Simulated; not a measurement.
# TaC (Fm-3m): Grüneisen parameters, part 2 of 2

Does TaC (Fm-3m) expand much on heating, by its phonons?

DFT PBEsol, scalar-relativistic, plane waves, PAW; PAW set soft_1.

So far, highest frequency on the path or at a solved wavevector (cm⁻¹): step 2 (the dispersion) 697; step 4 (phonons at the other volume, volume ratio 0.97) 726.

The database entry behind the starting cell differs from later determinations by our own check (0.1 to 0.3 % short, probably kX units), so it need not match the best structure at ambient conditions.

## (5) Relaxing at another volume, volume ratio 1.03

The volume is scaled by 1.03 and held; symmetry leaves nothing to relax, so this is a single point. The modes can then be followed against volume.

Input file input.yaml:

```yaml
crystal:
  lattice:
    - [0.0, 2.2417406168, 2.2417406168]
    - [2.2417406168, 0.0, 2.2417406168]
    - [2.2417406168, 2.2417406168, 0.0]
  atoms:
    - { symbol: Ta, position: [0.0, 0.0, 0.0] }
    - { symbol: C, position: [0.5, 0.5, 0.5] }
kpoints:
  mp_grid: { grid: [16, 16, 16] }
hamiltonian:
  xc: pbesol
  pseudopotentials: { kind: paw, paw: { folder: soft_1 }, xc_functional: pbe }
scf:
  occupations: { method: methfessel_paxton, width: 0.2 }
output:
  forces: true
  stress: true
  eigenvalues: true
```

Run with:

```
dft run input.yaml --threads 4 --pin off --max-ram 10240MiB --backend cpu --events-out ev --progress --plain --runs-dir out
```

Numbers of over 12 decimals in the logs are rounded to 6 here.

Log:

```text
[...]
Crystal: 2 atoms, lattice volume = 22.531 Å³
Basis set: ecut = 420 eV, 459 PW (Γ), exchange–correlation on 48×48×48 points (8 copies of the dense FFT grid, shifted against one another)
Bands: 13, of which v1, the nominal top of the filled ones, is band 9 counted from 1 (8 counted from 0)
Symmetry: 48 space group operations
[...]
k-points: 145 of 4096
[...]
--- Band table (eV; the first three rows and the last of 145) ---
  k-point 0: bands = [... 5 lower, 18.0366, 18.0366, 18.0366, 18.8959, 18.8959, 18.8959, 19.9841, 19.9841]
  k-point 1: bands = [... 5 lower, 17.4501, 17.7907, 17.7907, 18.5282, 18.5282, 19.2449, 20.8123, 20.8123]
  k-point 2: bands = [... 5 lower, 16.4324, 16.9404, 16.9404, 18.6904, 18.6904, 19.6446, 22.1329, 22.1329]
  k-point 144: bands = [... 5 lower, 14.1400, 14.4164, 14.4164, 20.9330, 20.9330, 23.3594, 24.1549, 25.5707]
[key lines of the parts left out:]
SCF converged after 7 iterations
Free energy (F): -10055.442513 eV
Fermi energy:    19.326989 eV
P = ⅓ Tr σ = -9.5863 GPa (-95.863 kbar)
```

Run time: 1.1 s. Hardware: 4 threads of Intel Xeon Platinum 8375C at 2.90GHz (Ice Lake), shared host; peak memory 0.57 GiB; 3.3 s of CPU time.

This step gave:

| Property | Result |
| --- | --- |
| pressure | -9.586 GPa |
| volume per atom | 11.27 Å³ |

The run ends at a pressure of -9.59 GPa.

## (6) Phonons at the other volume, volume ratio 1.03

The phonons are repeated at this volume on the same k and q meshes.

Edit input.yaml of step 5 so:

```diff
@@ -16,4 +16,11 @@
 output:
-  forces: true
-  stress: true
   eigenvalues: true
+phonons:
+  method: dfpt
+  qmesh: [4, 4, 4]
+  temperatures: { t_max: 1000, t_step: 50 }
+  qpath:
+    path:
+      - [[0.0, 0.0, 0.0], [0.5, 0.0, 0.5], [0.625, 0.25, 0.625]]
+      - [[0.375, 0.375, 0.75], [0.0, 0.0, 0.0], [0.5, 0.5, 0.5], [0.5, 0.25, 0.75], [0.5, 0.0, 0.5]]
+    npoints: 10
```

Log:

```text
[...]
Crystal: 2 atoms, lattice volume = 22.531 Å³
Basis set: ecut = 420 eV, 459 PW (Γ), exchange–correlation on 48×48×48 points (8 copies of the dense FFT grid, shifted against one another)
Bands: 13, of which v1, the nominal top of the filled ones, is band 9 counted from 1 (8 counted from 0)
Symmetry: 48 space group operations
k-points: 145 of 4096
[...]
k-point 144: bands = [... 5 lower, 14.1401, 14.4164, 14.4164, 20.9331, 20.9331, 23.3594, 24.1550, 25.5708, ... 4 higher]
[...]
ASR residual: 1.731e-4 → 0.000e0 eV/Å²; symmetrization residual: 3.650e-7 eV/Å²
  ASR residual per site (eV/Å²): 1.07e-4 1.73e-4
  Γ frequencies (cm⁻¹): 0.00 0.00 0.00 532.50 532.50 532.50
--- Phonons (arbitrary-q DFPT): 8 irreducible q on the 4×4×4 mesh ---
[...]
interpolated dispersion: 62 rows × 6 modes
[...]
[key lines of the parts left out:]
SCF converged after 8 iterations
Free energy (F): -10055.442513 eV
Fermi energy:    19.327052 eV
```

The job ended after 4.1 min (4 threads; peak memory 3.5 GiB; 15 min of CPU time).

Numbers from this step:

```yaml
sum_rule_residual_before_enforcement: 1.73e-4 eV/Å²
highest_frequency_on_the_path_or_at_a_solved_wavevector: 668.7 cm⁻¹
mean_frequency: 364.6 cm⁻¹
debye_temperature_second_moment: 804 K
logarithmic_mean_frequency: 278.7 cm⁻¹
highest_optical_mode_at_the_zone_centre_no_lo_to_term: 532.5 cm⁻¹
lowest_optical_zone_centre_mode: 532.5 cm⁻¹
lowest_mode_on_the_q_mesh_acoustic_modes_at_gamma_apart: 86.59 cm⁻¹
zero_point_energy_per_atom: 67.8 meV
heat_capacity_at_300_k: 18.62 J/(mol atoms K)
vibrational_entropy_at_300_k: 21.46 J/(mol atoms K)
edges_of_the_widest_gap_between_branches_on_path_and_mesh: 168, 532.5 cm⁻¹
```

Frequencies (cm⁻¹) solved at each irreducible wavevector; negative means imaginary. Frequencies by wavevector, by row:

```csv
q in reciprocal lattice units,star,mode 1,mode 2,mode 3,mode 4,mode 5,mode 6
0 0 0,1,0,0,0,532.5,532.5,532.5
0 0 0.25,8,101.4,101.4,160.1,571.3,571.3,620.4
0 0 -0.5,4,86.6,86.6,141.1,608.2,608.2,668.6
0 0.25 0.25,6,115,115,143.4,546.8,546.8,638.9
0 0.25 -0.5,24,130.5,136.7,165,592.9,595.6,617.1
0 0.25 -0.25,12,93.7,139.2,143.6,551.8,603.3,647.5
0 -0.5 -0.5,3,148,148,168,570.6,570.6,607
0.25 -0.5 -0.25,6,130.2,159.9,159.9,576.3,576.3,613.9
```

The highest optical mode at the zone centre (no LO-TO term) is 532.5 cm⁻¹, -32.4 cm⁻¹ against the base run.

## (7) Grüneisen parameters

The Grüneisen parameter of a mode is minus the logarithmic change of its frequency with volume, −d ln ω / d ln V; weighted by heat capacity it gives the expansion.

Numbers from this step:

```yaml
bulk_modulus: 346.3 GPa
```

The phonon branches at the labelled points (cm⁻¹):

```csv
point,branch 1,branch 2,branch 3,branch 4,branch 5,branch 6
Γ,0,0,0,565,565,565
X,154,154,178,601,601,636
U,142,169,169,606,625,636
jump to K,142,169,169,606,625,636
Γ,0,0,0,565,565,565
L,99,99,153,637,637,697
W,141,167,167,606,606,641
X,154,154,178,601,601,636
```

The same for volume x 0.97:

| point | branch 1 | branch 2 | branch 3 | branch 4 | branch 5 | branch 6 |
| --- | --- | --- | --- | --- | --- | --- |
| Γ | 0 | 0 | 0 | 598 | 598 | 598 |
| X | 160 | 160 | 187 | 632 | 632 | 666 |
| U | 150 | 177 | 178 | 636 | 655 | 665 |
| K | 150 | 177 | 178 | 636 | 655 | 665 |
| Γ | 0 | 0 | 0 | 598 | 598 | 598 |
| L | 111 | 111 | 165 | 667 | 667 | 726 |
| W | 152 | 175 | 175 | 636 | 636 | 670 |
| X | 160 | 160 | 187 | 632 | 632 | 666 |

The same for volume x 1.03:

| point | branch 1 | branch 2 | branch 3 | branch 4 | branch 5 | branch 6 |
| --- | --- | --- | --- | --- | --- | --- |
| Γ | 0 | 0 | 0 | 532 | 532 | 532 |
| X | 148 | 148 | 168 | 571 | 571 | 607 |
| U | 133 | 160 | 161 | 577 | 596 | 607 |
| K | 133 | 160 | 161 | 577 | 596 | 607 |
| Γ | 0 | 0 | 0 | 532 | 532 | 532 |
| L | 87 | 87 | 141 | 608 | 608 | 669 |
| W | 130 | 160 | 160 | 576 | 576 | 614 |
| X | 148 | 148 | 168 | 571 | 571 | 607 |

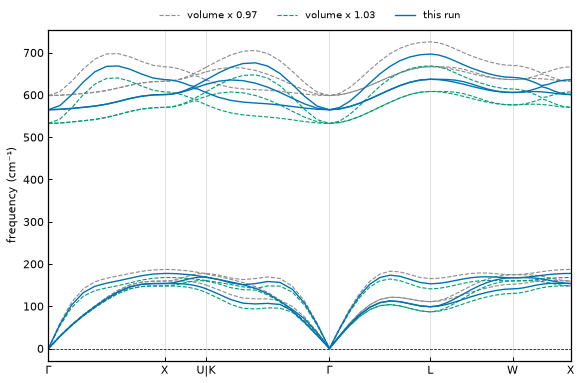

Phonon branches along the path; dashed: volume x 0.97 and volume x 1.03.

Mode Grueneisen parameter -dln(w)/dln(V), modes matched by rank; at Γ the acoustic branches take the value of a neighbouring point of the path. The mode Grüneisen parameters at the labelled points ():

```
    point  branch 1  branch 2  branch 3  branch 4  branch 5  branch 6
        Γ      0.40      0.40      1.86      1.94      1.94      1.94
        X      1.26      1.26      1.79      1.71      1.71      1.56
        U      2.06      1.69      1.67      1.62      1.55      1.52
jump to K      2.06      1.69      1.67      1.62      1.55      1.52
        Γ      0.37      2.04      1.41      1.94      1.94      1.94
        L      4.11      4.11      2.64      1.53      1.53      1.36
        W      2.60      1.47      1.47      1.65      1.65      1.45
        X      1.26      1.26      1.79      1.71      1.71      1.56
```

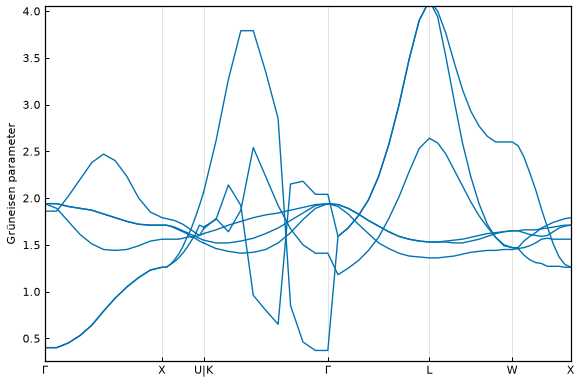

Mode grüneisen parameters along the path.

(dS/dlnV)/C_V. Thermodynamic Grueneisen parameter against temperature:

```csv
temperature (K),thermodynamic Grueneisen parameter
50,2.16
100,2.08
150,2.03
200,1.98
250,1.93
300,1.90
350,1.88
400,1.87
450,1.86
500,1.85
550,1.85
600,1.84
650,1.84
700,1.84
750,1.84
800,1.83
850,1.83
900,1.83
950,1.83
1000,1.83
```

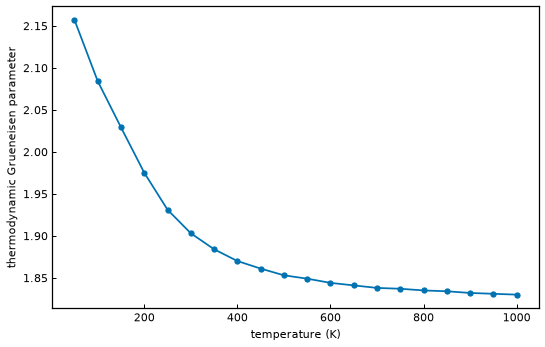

Thermodynamic Grueneisen parameter, plotted against temperature.

Gamma C_V/(B V) at the static volume. Table of volume expansion by temperature:

| temperature (K) | volume expansion (1e-6/K) |
| --- | --- |
| 50 | 3.62 |
| 100 | 8.25 |
| 150 | 10.5 |
| 200 | 12.4 |
| 250 | 13.9 |
| 300 | 15.2 |
| 350 | 16.1 |
| 400 | 16.8 |
| 450 | 17.4 |
| 500 | 17.8 |
| 550 | 18.1 |
| 600 | 18.4 |
| 650 | 18.6 |
| 700 | 18.8 |
| 750 | 18.9 |
| 800 | 19.0 |
| 850 | 19.1 |
| 900 | 19.2 |
| 950 | 19.3 |
| 1000 | 19.3 |

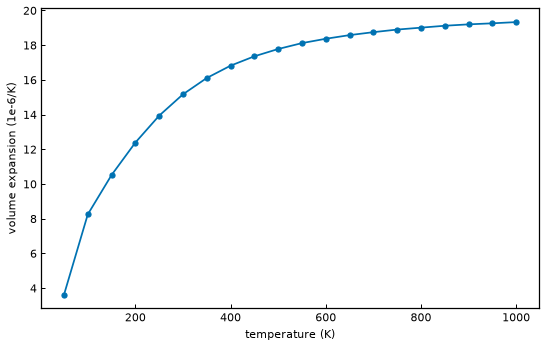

Volume expansion against temperature.

## (8) Summary of results

- bulk modulus: 346 GPa
- thermodynamic Grüneisen parameter at 300 K: 1.903
- volume expansion at 300 K, estimated: 15.17 × 10⁻⁶ K⁻¹

By this estimate the volume grows by 15.2 × 10⁻⁶ per kelvin at 300 K. The highest optical mode at Γ goes from 598 to 532 cm⁻¹ as the cell grows, a Grüneisen parameter of 1.94. Mode parameters on the path run from 0.37 to 4.1, with a median of 1.6. Branches are matched by rank, so values near crossings are rough. The expansion is the Grüneisen estimate at the static volume, with the static bulk modulus. With no gap, or one that is small against the smearing, the frequencies hang on the k mesh and the smearing, most of all near Kohn anomalies. The phonon runs are without spin polarisation, although the cell has an odd electron count. Spin-orbit coupling is left out, which can matter for the heavy elements here. The PAW files were made for PBE and serve the other functionals too.

[Logs are printed without paths, hosts, clocks, repeated set-up lines and the standing remarks that a program may print on its own settings, such as how far it seeks lower states.]

[Hosts, paths, dates, database ids (printed as entryN), source tags and the programs' standing remarks are cut or masked in the printed files.]
